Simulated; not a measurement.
**Run report: MnPt, single-point calculation**

System: MnPt (4 atoms in the cell).
Method: DFT, PBE, PAW with the program's default frozen-core files, scalar-relativistic, spin-polarised.

The structure derives from an entry of the Crystallography Open Database. It belongs to a series of runs on one base structure; here: parallel moments, PAW files. Figures and captions count atoms from 1; the log counts them from 0 in places.

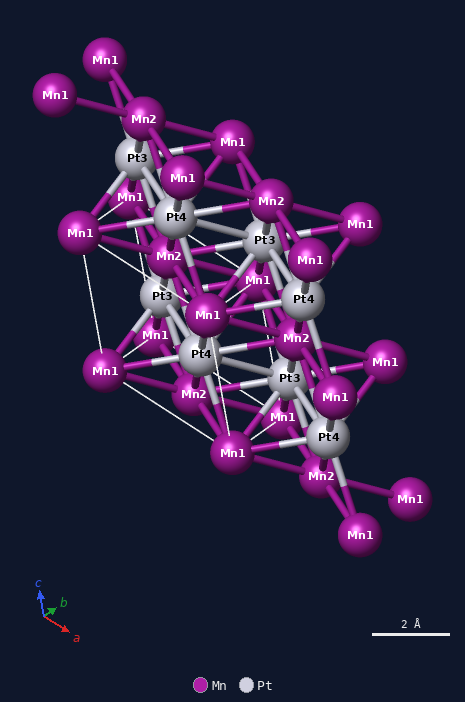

Figure 1. The structure (ball-and-stick view of the reduced cell, repeated 2 × 1 × 2, seen slightly off an axis; atoms are numbered from 1 in the order of the input). Near neighbours in the crystal (not all of them lie inside the picture): Mn has 4 Mn at 2.83 Å and 8 Pt at 2.71 Å; Pt has 8 Mn at 2.71 Å and 4 Pt at 2.83 Å.

**Summary**

- outcome: converged
- space group (tolerance 0.01 Å): P4/mmm (123)
- electrons treated: 66
- free energy: −32844.9363 eV
- Fermi energy: 19.428 eV
- net moment of the cell: 8.34 μB
- integrated absolute moment: 8.54 μB
- pressure: 4.27 GPa
- largest force (length of the vector): under 0.001 eV/Å
- hardware: 2 threads of Intel Xeon (Sapphire Rapids), 64 GiB of memory available, shared host
- wall time: 9.1 s (CPU time 16 s)
- peak memory: 0.58 GiB

**Notes**

Spin–orbit coupling is left out, which matters for Pt.

**Input file**
```yaml
crystal:
  lattice:
    - [2.83, -2.83, 0.0]
    - [2.83, 2.83, 0.0]
    - [2.83, 0.0, 3.66]
  atoms:
    - { symbol: Mn, position: [0.0, 0.0, 0.0], spin: 4.0 }
    - { symbol: Mn, position: [0.5, 0.5, 0.0], spin: 4.0 }
    - { symbol: Pt, position: [0.75, 0.25, 0.5] }
    - { symbol: Pt, position: [0.25, 0.75, 0.5] }
magnetization:
  spin_polarized: true
kpoints:
  mp_grid: { grid: [9, 9, 9] }
scf:
  occupations: { method: fermi_dirac, width: 0.05 }
  lower_state_search: "off"
hamiltonian:
  xc: pbe
  pseudopotentials: { kind: paw }
output:
  forces: true
  stress: true
  eigenvalues: true
```

Command:
```bash
dft run input.yaml --threads 2 --pin off --max-ram 6144MiB --backend cpu --events-out ev --progress --plain --runs-dir out
```

**Output**
```
Engine: dft, x86_64-unknown-linux-gnu
Pseudopotentials: kind: paw
Pseudopotential: Mn, paw, valence charge 15, recommended cutoff 420 eV (normal), Mn.paw
Pseudopotential: Pt, paw, valence charge 18, recommended cutoff 420 eV (normal), Pt.paw
Functional definition: PBE
  parameter kappa = 0.804
  parameter beta = 0.06672455060314922
  exchange = pbe_x(kappa = kappa, mu = beta*pi^2/3)
  correlation = pbe_c(beta = beta)
Crystal: 4 atoms, lattice volume = 58.625 Å³
Basis set: ecut = 420 eV, 1129 PW (Γ), exchange–correlation on 54×54×64 points (8 copies of the dense FFT grid, shifted against one another)
Bands: 45, of which v1, the nominal top of the filled ones, is band 33 counted from 1 (32 counted from 0)
Symmetry: 32 space group operations
Space group: P4/mmm (ITA 123), of the structure as read, at distance tolerance 3.9e-5 Å
Magnetic group: BNS 123.339 (UNI 999), of the structure as read, at distance tolerance 3.9e-5 Å
k-points: 75 of 729
Non-local potential: Mn, projectors of the file, l = 0: 3, l = 1: 2, l = 2: 3, l = 3: 1
Non-local potential: Pt, projectors of the file, l = 0: 3, l = 1: 2, l = 2: 2, l = 3: 1
PAW form: soft (Blöchl's): semilocal exchange-correlation on the pseudo side does not see the compensation charge
PAW one-centre angular grid: Mn, 590 points (default); XC on 64 Gauss nodes
PAW one-centre angular grid: Pt, 590 points (default); XC on 64 Gauss nodes
Initial density: superposition of atomic densities (chi_scale 0.1, normalization cell)
Starting moments: Σ|m| = 8 μB on 2 of 4 sites
Initial wavefunctions: pseudopotential atomic-orbital guess
Functional: x = pbe(κ = 0.804, μ = 0.2195149727645171), c = pbe(β = 0.06672455060314922)
SCF iter   1: F=—  HF=-32848.043085 eV  |F-HF|=—  |Δ(HF+E_count)|=         —  Δρ=1.32e-1 (↑7.20e-2 ↓1.32e-1)  dr2=3.48e1  dr2_m=1.07e0  M=6.088 μB ∫|m|=6.314 μB  β_m=0.30  ethr=3.10e-3  ⟨swp⟩=5.4  Hψ=21775  notcnv=0  defer=60
preconditioner: auto → Kerker (q_TF=auto, 2.783 Å⁻¹)  [metal: Δε(μ)=0.008 eV  Ē_g=8.190 eV  σ=0.050 eV  W_gap=0.04  n_scr=14 (ndim 8)  ℏωp=28.3 eV  f_vac=0.000  D(μ)=6.23/eV (n_scr^D=84)]
spin=Collinear: Kerker preconditioning applied to the charge; magnetization (m = ρ↑ − ρ↓) channel mixes plain (no charge-response kernel on spin).
SCF iter   2: F=—  HF=-32845.247412 eV  |F-HF|=—  |Δ(HF+E_count)|=    2.80e0  Δρ=4.02e-2 (↑4.02e-2 ↓3.37e-2)  dr2=1.84e0  dr2_m=1.36e-1  M=7.988 μB ∫|m|=8.073 μB  β_m=0.30  ethr=3.10e-3  ⟨swp⟩=3.2  Hψ=12911  notcnv=0  defer=484
SCF iter   3: F=—  HF=-32844.943361 eV  |F-HF|=—  |Δ(HF+E_count)|=   3.04e-1  Δρ=2.36e-2 (↑1.03e-2 ↓2.36e-2)  dr2=4.36e-1  dr2_m=5.55e-2  M=8.046 μB ∫|m|=8.164 μB  β_m=0.30  ethr=2.79e-3  ⟨swp⟩=2.0  Hψ=9419  notcnv=0  defer=534
Mixer restart at iter 3: flushing history
spin-set hold released at iteration 3 (the charge has settled, or the pull on large starting moments outlasts its swing): the magnetisation degrees of freedom join the quasi-Newton model from the next iteration; the mixer history was flushed
SCF iter   4: F=—  HF=-32844.904343 eV  |F-HF|=—  |Δ(HF+E_count)|=   3.90e-2  Δρ=1.71e-2 (↑6.49e-3 ↓1.71e-2)  dr2=1.55e-1  dr2_m=4.18e-2  M=8.134 μB ∫|m|=8.267 μB  β_m=0.56  ethr=6.61e-4  ⟨swp⟩=2.0  Hψ=7764  notcnv=0  defer=534
SCF iter   5: F=—  HF=-32844.929868 eV  |F-HF|=—  |Δ(HF+E_count)|=   2.55e-2  Δρ=6.05e-3 (↑4.68e-3 ↓6.05e-3)  dr2=1.96e-2  dr2_m=1.05e-2  M=8.287 μB ∫|m|=8.457 μB  β_m=0.75  ethr=2.35e-4  ⟨swp⟩=2.0  Hψ=10061  notcnv=0  defer=537
SCF iter   6: F=—  HF=-32844.940079 eV  |F-HF|=—  |Δ(HF+E_count)|=   1.02e-2  Δρ=5.68e-3 (↑5.68e-3 ↓3.53e-3)  dr2=3.82e-2  dr2_m=2.49e-3  M=8.301 μB ∫|m|=8.494 μB  β_m=0.64  ethr=2.97e-5  ⟨swp⟩=2.7  Hψ=11936  notcnv=0  defer=539
SCF iter   7: F=—  HF=-32844.936125 eV  |F-HF|=—  |Δ(HF+E_count)|=   3.95e-3  Δρ=9.83e-4 (↑9.83e-4 ↓5.74e-4)  dr2=5.70e-4  dr2_m=1.57e-4  M=8.327 μB ∫|m|=8.523 μB  β_m=0.82  ethr=2.97e-5  ⟨swp⟩=2.2  Hψ=9877  notcnv=0  defer=533
SCF iter   8: F=—  HF=-32844.936291 eV  |F-HF|=—  |Δ(HF+E_count)|=   1.66e-4  Δρ=1.38e-4 (↑1.38e-4 ↓1.37e-4)  dr2=3.14e-5  dr2_m=2.33e-6  M=8.336 μB ∫|m|=8.536 μB  β_m=0.81  ethr=8.64e-7  ⟨swp⟩=2.2  Hψ=9246  notcnv=0  defer=533
SCF iter   9: F=—  HF=-32844.936289 eV  |F-HF|=—  |Δ(HF+E_count)|=   2.58e-6  Δρ=8.16e-5 (↑7.23e-5 ↓8.16e-5)  dr2=1.88e-5  dr2_m=1.29e-7  M=8.335 μB ∫|m|=8.534 μB  β_m=0.91  ethr=4.75e-8  ⟨swp⟩=2.0  Hψ=10889  notcnv=0  defer=533
SCF iter  10: F=—  HF=-32844.936287 eV  |F-HF|=—  |Δ(HF+E_count)|=   1.57e-6  Δρ=1.02e-5 (↑1.02e-5 ↓8.22e-6)  dr2=1.53e-7  dr2_m=2.49e-8  M=8.335 μB ∫|m|=8.534 μB  β_m=0.94  ethr=2.85e-8  ⟨swp⟩=1.4  Hψ=6578  notcnv=0  defer=533
SCF iter  11: F=—  HF=-32844.936287 eV  |F-HF|=—  |Δ(HF+E_count)|=   2.95e-8  Δρ=8.26e-6 (↑5.45e-6 ↓8.26e-6)  dr2=1.01e-7  dr2_m=2.22e-9  M=8.335 μB ∫|m|=8.534 μB  β_m=0.97  ethr=1.52e-10  ⟨swp⟩=9.5  Hψ=26319  notcnv=0
SCF iter  12: F=-32844.936287 eV  HF=-32844.936287 eV  |F-HF|=8.59e-10  |Δ(HF+E_count)|=   1.18e-8  Δρ=1.53e-6 (↑1.53e-6 ↓7.01e-7)  dr2=1.62e-9  dr2_m=4.53e-10  M=8.335 μB ∫|m|=8.534 μB  ethr=1.52e-10  ⟨swp⟩=3.6  Hψ=18846  notcnv=0
SCF 1 converged in 12 iterations: F = -32844.936287 eV  dr2 = 1.62e-9
  greatest PAW one-centre occupation: 1.002 electrons in one spin orbital (limit 2), on the Mn atom at site 1 (counted from 0), in its partial waves of l = 1
```

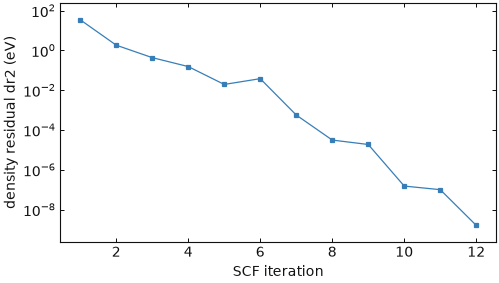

Figure 2. Convergence of the self-consistent field: density residual dr2 against the SCF iteration. The residual falls almost steadily, with no more than small rises.

```
SCF converged after 12 iterations
Magnetization: 8.3352 μB (37.1676 up, 28.8324 down)
Absolute magnetization: 8.5361 μB (∫|ρ↑−ρ↓|, with the PAW one-centre terms)
Spin contamination: 0.1968 ħ² per cell (⟨S²⟩ above its minimum at these occupations)
Per-site moments (μB) at R_I (Å): [(3.725321197869575, 1.1185787683205417), (3.7253211978695733, 1.1185787683205417), (0.3707283598212725, 1.1185787683205417), (0.37072835982127234, 1.1185787683205417)]
Free energy (F): -32844.936287 eV
Harris-Foulkes:  -32844.936287 eV  (|F-HF|=8.59e-10)
Internal energy: -32844.915379 eV  (E = F + TS)
E sigma→0 (E₀):  -32844.925833 eV
Entropy (-TS):   -0.020908 eV (-5.227 meV/atom)
Fermi energy:    19.427657 eV
--- Per-component energies (eV) ---
  E_band       = -740.093479
  E_kinetic    = 1879.213734
  E_local      = -6686.137086  (includes V_loc(G=0)·N_el)
  E_nonlocal   = 893.308836
  E_hartree    = 2626.726747
  E_xc         = -750.028778
  E_vxc        = -895.406232  (∫ρ·V_xc dr)
  E_paw        = -21514.907712  (= ΣΔE_a)
  E_vpaw       = -1184.528933  (= ΣTr[D̂ρ^β])
  E_aug_tail   = 0.000361  (compensation charges beyond the density's cutoff)
  E_ewald      = -9293.091481
  E_smearing   = -0.020908  (= −TS)
  E_closure    = 0.000000  (closes the sum)
  Σ components = -32844.936287   (vs F -32844.936287, Δ=0.00e0)
--- Forces (eV/Å), atoms counted from 1 ---
  atom   1  Mn     0.00000000    -0.00000000     0.00000000
  atom   2  Mn     0.00000000    -0.00000000     0.00000000
  atom   3  Pt     0.00000000     0.00000000     0.00000000
  atom   4  Pt     0.00000000     0.00000000     0.00000000
  max |Σ_I F_I| component: 7.65e-29 eV/Å
--- Stress (GPa, compression-positive) ---
        5.885346      -0.000000       0.000000
        0.000000       5.885346       0.000000
        0.000000       0.000000       1.037183
  P = ⅓ Tr σ = 4.2693 GPa (42.693 kbar)
--- Band table (eV; the first three rows and the last of 150) ---
  k-point 0 ↑: bands = ["-79.0742", "-79.0576", "-61.5763", "-61.5575", "-33.4146", "-33.4146", "-33.3142", "-33.2762", "-33.2374", "-33.2374", "-30.3727", "-30.3727", "-30.2805", "-30.2778", "-30.2777", "-30.2777", "10.1257", "13.3840", "13.5549", "13.8936", "14.7399", "14.7399", "15.6358", "16.1499", "16.1499", "16.2528", "16.2528", "16.8088", "17.4498", "17.7245", "17.7362", "18.0834", "18.4915", "18.9968", "19.3322", "19.3322", "19.5069", "22.3351", "26.1552", "26.1552", "26.4593", "26.9398", "27.4337", "27.5325", "27.5325"]
  k-point 1 ↑: bands = ["-79.0742", "-79.0576", "-61.5763", "-61.5575", "-33.4152", "-33.4152", "-33.3141", "-33.2752", "-33.2371", "-33.2371", "-30.3719", "-30.3719", "-30.2825", "-30.2781", "-30.2781", "-30.2772", "10.2899", "13.4544", "13.6129", "13.7659", "14.6001", "14.6001", "15.2830", "16.2073", "16.2073", "16.5432", "16.5432", "16.7198", "17.4908", "17.8525", "18.0172", "18.0227", "18.4911", "18.9476", "19.1677", "19.1677", "19.5060", "21.5411", "25.1106", "25.1106", "26.2839", "27.1065", "28.0264", "28.5051", "28.5051"]
  k-point 2 ↑: bands = ["-79.0741", "-79.0576", "-61.5763", "-61.5576", "-33.4168", "-33.4168", "-33.3138", "-33.2728", "-33.2363", "-33.2363", "-30.3700", "-30.3700", "-30.2876", "-30.2790", "-30.2790", "-30.2757", "10.7602", "13.4776", "13.6361", "13.7757", "14.3554", "14.3554", "14.6378", "16.3789", "16.3789", "16.4796", "17.2349", "17.2349", "17.6094", "17.8308", "18.1362", "18.4901", "18.4938", "18.7428", "18.7428", "18.8084", "19.5036", "19.9314", "23.5996", "23.5996", "26.1176", "27.5749", "29.3868", "29.7750", "29.7750"]
  k-point 74 ↓: bands = ["-78.8265", "-78.8259", "-57.4931", "-57.4922", "-33.1462", "-33.1377", "-33.0132", "-33.0024", "-32.9305", "-32.9256", "-26.3887", "-26.3841", "-26.3023", "-26.3008", "-26.2670", "-26.2643", "13.5315", "13.7827", "13.9003", "15.2757", "15.3665", "16.2484", "16.4095", "16.9383", "16.9939", "17.1368", "17.8443", "19.0916", "19.1915", "19.2568", "19.5975", "20.3334", "20.3561", "20.7168", "21.2375", "21.2424", "22.0460", "22.1591", "22.2186", "23.2595", "25.2976", "27.6115", "30.7414", "31.3780", "32.8533"]
```

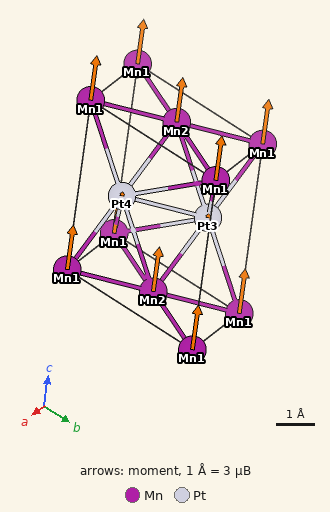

Figure 3. Magnetic moments of the sites as orange arrows (ball-and-stick view of the reduced cell, seen slightly off an axis; atoms are numbered from 1 in the order of the input); small moments hardly show. The run is collinear, so the axis drawn is arbitrary. Site moments: Mn1, Mn2 (3.73 μB); Pt3, Pt4 (0.37 μB). They are counted near the atoms and needn't add up to the moment of the cell.
